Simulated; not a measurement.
**Geometry relaxation, with input and output: Ga7H22N7 (part 1 of 3)**

The run: geometry relaxation of Ga7H22N7 (36 atoms in the cell). Method and program: DFT PBE, scalar-relativistic, plane waves, PAW, no spin polarisation.

The structure derives from an entry of the Crystallography Open Database. It belongs to a series of runs on one base structure; here: cluster of 14 atoms cut as a sphere about cell point 1/2, cut bonds capped with H. Figures and captions count atoms from 1; the log counts them from 0 in places.

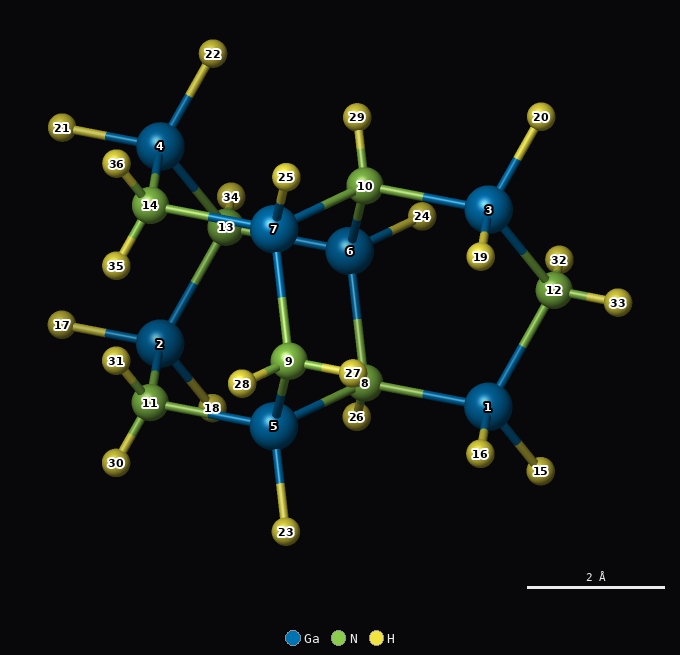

The input geometry (ball-and-stick view of the molecule without its box, seen at a tilt; atoms are numbered from 1 in the order of the input). Bond lengths as drawn: Ga–H 1.57 Å, Ga–N 1.97 to 1.98 Å and H–N 1.02 Å.

### The input
```yaml
crystal:
  lattice:
    - [13.3, 0.0, 0.0]
    - [0.0, 14.5, 0.0]
    - [0.0, 0.0, 16.6]
  atoms:
    - { symbol: Ga, position: [0.3790064319, 0.4359254897, 0.3449772046] }
    - { symbol: Ga, position: [0.3790064319, 0.4359254897, 0.6608224105] }
    - { symbol: Ga, position: [0.5, 0.6281490206, 0.3449772046] }
    - { symbol: Ga, position: [0.5, 0.6281490206, 0.6608224105] }
    - { symbol: Ga, position: [0.5, 0.3718509794, 0.5028998076] }
    - { symbol: Ga, position: [0.3790064319, 0.5640745103, 0.5028998076] }
    - { symbol: Ga, position: [0.6209935681, 0.5640745103, 0.5028998076] }
    - { symbol: "N", position: [0.3790064319, 0.4359254897, 0.4639676623] }
    - { symbol: "N", position: [0.6209935681, 0.4359254897, 0.4639676623] }
    - { symbol: "N", position: [0.5, 0.6281490206, 0.4639676623] }
    - { symbol: "N", position: [0.5, 0.3718509794, 0.6218902653] }
    - { symbol: "N", position: [0.3790064319, 0.5640745103, 0.3060450594] }
    - { symbol: "N", position: [0.3790064319, 0.5640745103, 0.6218902653] }
    - { symbol: "N", position: [0.6209935681, 0.5640745103, 0.6218902653] }
    - { symbol: H, position: [0.2824497653, 0.3847920185, 0.3139081302] }
    - { symbol: H, position: [0.4755630985, 0.3847920185, 0.3139081302] }
    - { symbol: H, position: [0.3790064319, 0.4359254897, 0.7554007238] }
    - { symbol: H, position: [0.2824497653, 0.3847920185, 0.6297533361] }
    - { symbol: H, position: [0.5965566666, 0.5770155494, 0.3139081302] }
    - { symbol: H, position: [0.5, 0.730415963, 0.3139081302] }
    - { symbol: H, position: [0.5, 0.6281490206, 0.7554007238] }
    - { symbol: H, position: [0.5, 0.730415963, 0.6297533361] }
    - { symbol: H, position: [0.5, 0.269584037, 0.4718307332] }
    - { symbol: H, position: [0.2824497653, 0.6152079815, 0.4718307332] }
    - { symbol: H, position: [0.7175502347, 0.6152079815, 0.4718307332] }
    - { symbol: H, position: [0.3162753491, 0.402705018, 0.4841526661] }
    - { symbol: H, position: [0.6209935681, 0.4359254897, 0.4025218792] }
    - { symbol: H, position: [0.6837246509, 0.402705018, 0.4841526661] }
    - { symbol: H, position: [0.5, 0.694589964, 0.4841526661] }
    - { symbol: H, position: [0.5, 0.305410036, 0.642075269] }
    - { symbol: H, position: [0.5627310828, 0.4050714512, 0.642075269] }
    - { symbol: H, position: [0.3162753491, 0.597294982, 0.3262300631] }
    - { symbol: H, position: [0.3790064319, 0.5640745103, 0.2445992762] }
    - { symbol: H, position: [0.3162753491, 0.597294982, 0.642075269] }
    - { symbol: H, position: [0.6209935681, 0.4976335668, 0.642075269] }
    - { symbol: H, position: [0.6837246509, 0.597294982, 0.642075269] }
basis:
  ecutwfc: 420
kpoints:
  mp_grid: { grid: [1, 1, 1] }
hamiltonian:
  xc: pbe
scf:
  occupations: { method: gaussian, width: 0.05 }
output:
  forces: true
  eigenvalues: true
  populations: true
  write_density: true
  write_potential: true
  elf: true
  volumetric_format: npy
relax:
  adjacent_minimum: "off"
  f_tol: 0.03
  max_steps: 40
```

Machine: 4 threads of Arm Neoverse V1, 24 GiB of memory available, shared host.

Launched with:
```bash
dft run input.yaml --threads 4 --pin off --max-ram 11264MiB --backend cpu --events-out ev --progress --plain --runs-dir out
```

### Output
```
Engine: dft, aarch64-unknown-linux-gnu
Pseudopotentials: kind: paw
Pseudopotential: Ga, paw, valence charge 13, recommended cutoff 420 eV (normal), Ga.paw
Pseudopotential: N, paw, valence charge 5, recommended cutoff 420 eV (normal), N.paw
Pseudopotential: H, paw, valence charge 1, recommended cutoff 420 eV (normal), H.paw
Functional definition: PBE
  parameter kappa = 0.804
  parameter beta = 0.06672455060314922
  exchange = pbe_x(kappa = kappa, mu = beta*pi^2/3)
  correlation = pbe_c(beta = beta)
Crystal: 36 atoms, lattice volume = 3201.310 Å³
Basis set: ecut = 420 eV, 62499 PW (Γ), exchange–correlation on 180×200×240 points (8 copies of the dense FFT grid, shifted against one another)
Bands: 110, of which v1, the nominal top of the filled ones, is band 74 counted from 1 (73 counted from 0)
Symmetry: 1 space group operations
Space group: P1 (ITA 1), of the structure as read, at distance tolerance 1.5e-4 Å
k-points: 1
Non-local potential: Ga, projectors of the file, l = 0: 2, l = 1: 2, l = 2: 3, l = 3: 1
Non-local potential: N, projectors of the file, l = 0: 2, l = 1: 2, l = 2: 1
Non-local potential: H, projectors of the file, l = 0: 2, l = 1: 1
PAW form: soft (Blöchl's): semilocal exchange-correlation on the pseudo side does not see the compensation charge
PAW one-centre angular grid: Ga, 590 points (default); XC on 64 Gauss nodes
PAW one-centre angular grid: N, 110 points (default); XC on 64 Gauss nodes
PAW one-centre angular grid: H, 110 points (default); XC on 64 Gauss nodes
Initial density: superposition of atomic densities (neutral atoms: chi_scale 0, normalization atom), corrected by the library's trained network
Initial wavefunctions: pseudopotential atomic-orbital guess
Functional: x = pbe(κ = 0.804, μ = 0.2195149727645171), c = pbe(β = 0.06672455060314922)
SCF iter   1: F=—  HF=-29523.530747 eV  |F-HF|=—  |Δ(HF+E_count)|=         —  Δρ=1.45e-3  dr2=2.11e-1  ethr=1.77e-3  ⟨swp⟩=8.0  Hψ=588  notcnv=0  defer=17
preconditioner: auto → Resta (q_TF=auto, 1.634 Å⁻¹)  ε∞=1.3  [insulator: Δε(μ)=4.163 eV  Ē_g=15.411 eV  σ=0.050 eV  W_gap=1.00  n_scr=232 (ndim 8)  ℏωp=8.0 eV  f_vac=0.835  D(μ)=0.00/eV (n_scr^D=0)  ε∞_Penn≈1.3  vacuum switching on, ρ_ref=1.7e-2 e/Å³]
SCF iter   2: F=—  HF=-29523.475158 eV  |F-HF|=—  |Δ(HF+E_count)|=   5.56e-2  Δρ=7.17e-4  dr2=2.69e-2  ethr=1.43e-4  ⟨swp⟩=3.0  Hψ=177  notcnv=0  defer=27
SCF iter   3: F=—  HF=-29523.477558 eV  |F-HF|=—  |Δ(HF+E_count)|=   2.40e-3  Δρ=4.33e-4  dr2=6.83e-3  ethr=1.82e-5  ⟨swp⟩=2.0  Hψ=166  notcnv=0  defer=27
SCF iter   4: F=—  HF=-29523.478465 eV  |F-HF|=—  |Δ(HF+E_count)|=   9.07e-4  Δρ=1.51e-4  dr2=7.35e-4  ethr=4.61e-6  ⟨swp⟩=2.0  Hψ=193  notcnv=0  defer=27
SCF iter   5: F=—  HF=-29523.479245 eV  |F-HF|=—  |Δ(HF+E_count)|=   7.80e-4  Δρ=6.32e-5  dr2=1.59e-4  ethr=4.97e-7  ⟨swp⟩=2.0  Hψ=160  notcnv=0  defer=27
SCF iter   6: F=-29523.479281 eV  HF=-29523.479278 eV  |F-HF|=2.72e-6  |Δ(HF+E_count)|=   3.29e-5  Δρ=1.58e-5  dr2=6.36e-6  ethr=1.52e-8  ⟨swp⟩=34.0  Hψ=1325  notcnv=0
SCF 1 converged in 6 iterations: F = -29523.479281 eV  dr2 = 6.36e-6
  greatest PAW one-centre occupation: 0.995 electrons in one spin orbital (limit 2), on the Ga atom at site 5 (counted from 0), in its partial waves of l = 2
relax step   1: F+E_penalty+E_count = -29523.47928053 eV  Δ(F+E_penalty+E_count) = +0.000e0 eV  max|allowed force component| = 1.688e0 eV/Å  Δτ_max = 0.0000 Å  (6 SCF iters, dr2 threshold 2.25e-5 eV, accepted)
Initial density: handed on by an earlier stage of this run
Initial wavefunctions: those handed on with the density
iter 1 solved again at ethr=1.24e-3 eV; its pass at ethr=3.10e-3 eV (dr2=1.83e0 eV) is discarded
SCF iter   1: F=—  HF=-29525.164182 eV  |F-HF|=—  |Δ(HF+E_count)|=         —  Δρ=9.25e-3  dr2=1.84e0  ethr=1.24e-3  ⟨swp⟩=1.0  Hψ=478  notcnv=0  defer=28
preconditioner: auto → Resta (q_TF=auto, 1.634 Å⁻¹)  ε∞=1.3  [insulator: Δε(μ)=4.397 eV  Ē_g=15.221 eV  σ=0.050 eV  W_gap=1.00  n_scr=232 (ndim 8)  ℏωp=8.0 eV  f_vac=0.838  D(μ)=0.00/eV (n_scr^D=0)  ε∞_Penn≈1.3  vacuum switching on, ρ_ref=1.7e-2 e/Å³]
SCF iter   2: F=—  HF=-29524.741314 eV  |F-HF|=—  |Δ(HF+E_count)|=   4.23e-1  Δρ=4.57e-3  dr2=2.94e-1  ethr=1.24e-3  ⟨swp⟩=3.0  Hψ=129  notcnv=0  defer=28
SCF iter   3: F=—  HF=-29524.724323 eV  |F-HF|=—  |Δ(HF+E_count)|=   1.70e-2  Δρ=2.00e-3  dr2=7.81e-2  ethr=1.99e-4  ⟨swp⟩=3.0  Hψ=216  notcnv=0  defer=28
SCF iter   4: F=—  HF=-29524.716633 eV  |F-HF|=—  |Δ(HF+E_count)|=   7.69e-3  Δρ=5.93e-4  dr2=5.43e-3  ethr=5.28e-5  ⟨swp⟩=2.0  Hψ=160  notcnv=0  defer=28
SCF iter   5: F=—  HF=-29524.717423 eV  |F-HF|=—  |Δ(HF+E_count)|=   7.91e-4  Δρ=2.03e-4  dr2=1.16e-3  ethr=3.67e-6  ⟨swp⟩=2.0  Hψ=180  notcnv=0  defer=28
SCF iter   6: F=—  HF=-29524.717298 eV  |F-HF|=—  |Δ(HF+E_count)|=   1.25e-4  Δρ=5.07e-5  dr2=5.11e-5  ethr=7.81e-7  ⟨swp⟩=2.0  Hψ=156  notcnv=0  defer=28
SCF iter   7: F=-29524.717316 eV  HF=-29524.717314 eV  |F-HF|=1.67e-6  |Δ(HF+E_count)|=   1.63e-5  Δρ=1.47e-5  dr2=4.26e-6  ethr=3.45e-8  ⟨swp⟩=29.0  Hψ=1314  notcnv=0
SCF 2 converged in 7 iterations: F = -29524.717316 eV  dr2 = 4.26e-6
  greatest PAW one-centre occupation: 0.995 electrons in one spin orbital (limit 2), on the Ga atom at site 6 (counted from 0), in its partial waves of l = 2
relax step   2: F+E_penalty+E_count = -29524.71731609 eV  Δ(F+E_penalty+E_count) = -1.238e0 eV  max|allowed force component| = 4.759e-1 eV/Å  Δτ_max = 0.1952 Å  (7 SCF iters, dr2 threshold 1.00e-4 eV, accepted)
SCF iter   1: F=—  HF=-29524.849183 eV  |F-HF|=—  |Δ(HF+E_count)|=         —  Δρ=2.78e-3  dr2=1.31e-1  ethr=1.25e-3  ⟨swp⟩=3.0  Hψ=255  notcnv=0  defer=28
preconditioner: auto → Resta (q_TF=auto, 1.634 Å⁻¹)  ε∞=1.3  [insulator: Δε(μ)=4.478 eV  Ē_g=15.151 eV  σ=0.050 eV  W_gap=1.00  n_scr=232 (ndim 8)  ℏωp=8.0 eV  f_vac=0.836  D(μ)=0.00/eV (n_scr^D=0)  ε∞_Penn≈1.3  vacuum switching on, ρ_ref=1.7e-2 e/Å³]
SCF iter   2: F=—  HF=-29524.827701 eV  |F-HF|=—  |Δ(HF+E_count)|=   2.15e-2  Δρ=1.27e-3  dr2=2.20e-2  ethr=8.86e-5  ⟨swp⟩=3.0  Hψ=168  notcnv=0  defer=28
SCF iter   3: F=—  HF=-29524.828786 eV  |F-HF|=—  |Δ(HF+E_count)|=   1.09e-3  Δρ=5.98e-4  dr2=9.17e-3  ethr=1.49e-5  ⟨swp⟩=2.0  Hψ=153  notcnv=0  defer=28
SCF iter   4: F=—  HF=-29524.827160 eV  |F-HF|=—  |Δ(HF+E_count)|=   1.63e-3  Δρ=1.52e-4  dr2=4.38e-4  ethr=6.20e-6  ⟨swp⟩=2.0  Hψ=180  notcnv=0  defer=28
SCF iter   5: F=—  HF=-29524.827183 eV  |F-HF|=—  |Δ(HF+E_count)|=   2.24e-5  Δρ=3.97e-5  dr2=3.83e-5  ethr=2.96e-7  ⟨swp⟩=2.0  Hψ=152  notcnv=0  defer=28
SCF iter   6: F=-29524.827185 eV  HF=-29524.827185 eV  |F-HF|=9.32e-7  |Δ(HF+E_count)|=   2.63e-6  Δρ=1.34e-5  dr2=5.00e-6  ethr=9.56e-9  ⟨swp⟩=27.0  Hψ=1276  notcnv=0
SCF 3 converged in 6 iterations: F = -29524.827185 eV  dr2 = 5.00e-6
relax step   3: F+E_penalty+E_count = -29524.82718453 eV  Δ(F+E_penalty+E_count) = -1.099e-1 eV  max|allowed force component| = 1.830e-1 eV/Å  Δτ_max = 0.0889 Å  (6 SCF iters, dr2 threshold 1.42e-5 eV, accepted)
SCF iter   1: F=—  HF=-29524.851106 eV  |F-HF|=—  |Δ(HF+E_count)|=         —  Δρ=1.20e-3  dr2=2.37e-2  ethr=1.89e-4  ⟨swp⟩=3.0  Hψ=225  notcnv=0  defer=28
preconditioner: auto → Resta (q_TF=auto, 1.634 Å⁻¹)  ε∞=1.3  [insulator: Δε(μ)=4.552 eV  Ē_g=15.160 eV  σ=0.050 eV  W_gap=1.00  n_scr=232 (ndim 8)  ℏωp=8.0 eV  f_vac=0.836  D(μ)=0.00/eV (n_scr^D=0)  ε∞_Penn≈1.3  vacuum switching on, ρ_ref=1.7e-2 e/Å³]
SCF iter   2: F=—  HF=-29524.846542 eV  |F-HF|=—  |Δ(HF+E_count)|=   4.56e-3  Δρ=5.46e-4  dr2=4.02e-3  ethr=1.60e-5  ⟨swp⟩=2.0  Hψ=158  notcnv=0  defer=28
SCF iter   3: F=—  HF=-29524.846674 eV  |F-HF|=—  |Δ(HF+E_count)|=   1.32e-4  Δρ=1.75e-4  dr2=1.01e-3  ethr=2.72e-6  ⟨swp⟩=2.0  Hψ=150  notcnv=0  defer=28
SCF iter   4: F=—  HF=-29524.846226 eV  |F-HF|=—  |Δ(HF+E_count)|=   4.48e-4  Δρ=5.48e-5  dr2=7.60e-5  ethr=6.81e-7  ⟨swp⟩=3.0  Hψ=157  notcnv=0  defer=28
SCF iter   5: F=—  HF=-29524.846224 eV  |F-HF|=—  |Δ(HF+E_count)|=   2.15e-6  Δρ=1.47e-5  dr2=4.89e-6  ethr=5.14e-8  ⟨swp⟩=2.0  Hψ=150  notcnv=0  defer=28
SCF iter   6: F=-29524.846224 eV  HF=-29524.846224 eV  |F-HF|=7.31e-8  |Δ(HF+E_count)|=   7.75e-7  Δρ=4.66e-6  dr2=5.33e-7  ethr=1.80e-9  ⟨swp⟩=24.0  Hψ=1148  notcnv=0
SCF 4 converged in 6 iterations: F = -29524.846224 eV  dr2 = 5.33e-7
relax step   4: F+E_penalty+E_count = -29524.84622439 eV  Δ(F+E_penalty+E_count) = -1.904e-2 eV  max|allowed force component| = 4.102e-2 eV/Å  Δτ_max = 0.0428 Å  (6 SCF iters, dr2 threshold 2.66e-6 eV, accepted)
SCF iter   1: F=—  HF=-29524.851612 eV  |F-HF|=—  |Δ(HF+E_count)|=         —  Δρ=7.28e-4  dr2=8.79e-3  ethr=5.32e-5  ⟨swp⟩=3.0  Hψ=218  notcnv=0  defer=28
preconditioner: auto → Resta (q_TF=auto, 1.634 Å⁻¹)  ε∞=1.3  [insulator: Δε(μ)=4.573 eV  Ē_g=15.153 eV  σ=0.050 eV  W_gap=1.00  n_scr=232 (ndim 8)  ℏωp=8.0 eV  f_vac=0.836  D(μ)=0.00/eV (n_scr^D=0)  ε∞_Penn≈1.3  vacuum switching on, ρ_ref=1.7e-2 e/Å³]
SCF iter   2: F=—  HF=-29524.849761 eV  |F-HF|=—  |Δ(HF+E_count)|=   1.85e-3  Δρ=3.25e-4  dr2=1.43e-3  ethr=5.94e-6  ⟨swp⟩=2.0  Hψ=148  notcnv=0  defer=28
SCF iter   3: F=—  HF=-29524.849718 eV  |F-HF|=—  |Δ(HF+E_count)|=   4.32e-5  Δρ=6.38e-5  dr2=1.11e-4  ethr=9.69e-7  ⟨swp⟩=2.0  Hψ=114  notcnv=0  defer=28
SCF iter   4: F=—  HF=-29524.849704 eV  |F-HF|=—  |Δ(HF+E_count)|=   1.41e-5  Δρ=3.02e-5  dr2=2.64e-5  ethr=7.50e-8  ⟨swp⟩=3.0  Hψ=157  notcnv=0  defer=28
SCF iter   5: F=—  HF=-29524.849470 eV  |F-HF|=—  |Δ(HF+E_count)|=   2.34e-4  Δρ=8.39e-6  dr2=1.59e-6  ethr=1.79e-8  ⟨swp⟩=2.0  Hψ=156  notcnv=0  defer=28
SCF iter   6: F=—  HF=-29524.849470 eV  |F-HF|=—  |Δ(HF+E_count)|=   3.22e-7  Δρ=3.26e-6  dr2=2.99e-7  ethr=1.07e-9  ⟨swp⟩=2.0  Hψ=156  notcnv=0  defer=28
SCF iter   7: F=-29524.849470 eV  HF=-29524.849470 eV  |F-HF|=2.25e-9  |Δ(HF+E_count)|=   1.05e-8  Δρ=8.31e-7  dr2=1.59e-8  ethr=6.76e-11  ⟨swp⟩=20.0  Hψ=987  notcnv=0
SCF 5 converged in 7 iterations: F = -29524.849470 eV  dr2 = 1.59e-8
relax step   5: F+E_penalty+E_count = -29524.84946997 eV  Δ(F+E_penalty+E_count) = -3.246e-3 eV  max|allowed force component| = 3.695e-2 eV/Å  Δτ_max = 0.0212 Å  (7 SCF iters, accepted)
SCF iter   1: F=—  HF=-29524.854966 eV  |F-HF|=—  |Δ(HF+E_count)|=         —  Δρ=9.71e-4  dr2=1.64e-2  ethr=1.11e-4  ⟨swp⟩=3.0  Hψ=255  notcnv=0  defer=28
preconditioner: auto → Resta (q_TF=auto, 1.634 Å⁻¹)  ε∞=1.3  [insulator: Δε(μ)=4.578 eV  Ē_g=15.149 eV  σ=0.050 eV  W_gap=1.00  n_scr=232 (ndim 8)  ℏωp=8.0 eV  f_vac=0.836  D(μ)=0.00/eV (n_scr^D=0)  ε∞_Penn≈1.3  vacuum switching on, ρ_ref=1.7e-2 e/Å³]
SCF iter   2: F=—  HF=-29524.851705 eV  |F-HF|=—  |Δ(HF+E_count)|=   3.26e-3  Δρ=4.25e-4  dr2=2.59e-3  ethr=1.11e-5  ⟨swp⟩=2.0  Hψ=143  notcnv=0  defer=28
SCF iter   3: F=—  HF=-29524.851584 eV  |F-HF|=—  |Δ(HF+E_count)|=   1.21e-4  Δρ=1.00e-4  dr2=2.66e-4  ethr=1.75e-6  ⟨swp⟩=2.0  Hψ=114  notcnv=0  defer=28
SCF iter   4: F=—  HF=-29524.851553 eV  |F-HF|=—  |Δ(HF+E_count)|=   3.07e-5  Δρ=4.24e-5  dr2=5.47e-5  ethr=1.79e-7  ⟨swp⟩=3.0  Hψ=158  notcnv=0  defer=28
SCF iter   5: F=—  HF=-29524.851328 eV  |F-HF|=—  |Δ(HF+E_count)|=   2.25e-4  Δρ=1.09e-5  dr2=2.38e-6  ethr=3.69e-8  ⟨swp⟩=2.0  Hψ=150  notcnv=0  defer=28
SCF iter   6: F=—  HF=-29524.851329 eV  |F-HF|=—  |Δ(HF+E_count)|=   9.01e-7  Δρ=3.94e-6  dr2=4.18e-7  ethr=1.61e-9  ⟨swp⟩=2.0  Hψ=155  notcnv=0  defer=28
SCF iter   7: F=-29524.851329 eV  HF=-29524.851329 eV  |F-HF|=5.98e-9  |Δ(HF+E_count)|=   5.39e-8  Δρ=1.07e-6  dr2=3.19e-8  ethr=6.76e-11  ⟨swp⟩=20.0  Hψ=971  notcnv=0
SCF 6 converged in 7 iterations: F = -29524.851329 eV  dr2 = 3.19e-8
relax step   6: F+E_penalty+E_count = -29524.85132875 eV  Δ(F+E_penalty+E_count) = -1.859e-3 eV  max|allowed force component| = 2.345e-2 eV/Å  Δτ_max = 0.0315 Å  (7 SCF iters, accepted)
```

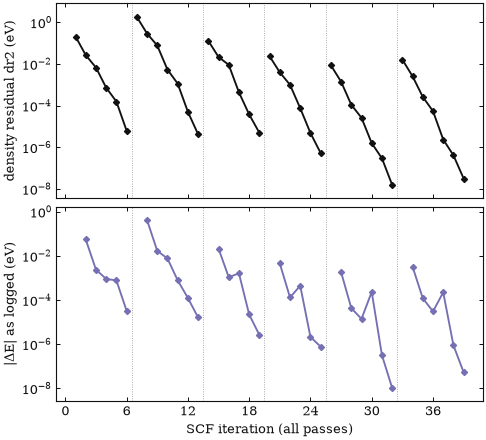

Convergence of the self-consistent field: density residual dr2 and size of the energy change against the SCF iteration. The dotted lines part the SCF passes of the relaxation: geometry steps, rejected trials and re-solves on a re-selected basis. The 6 passes take 6 to 7 iterations each, 39 in all.

The PBE relaxation behind this (36 atoms in its input) took 61 s of wall time on 4 threads of Arm Neoverse V1. The machine was shared with other jobs. The program was a development build.
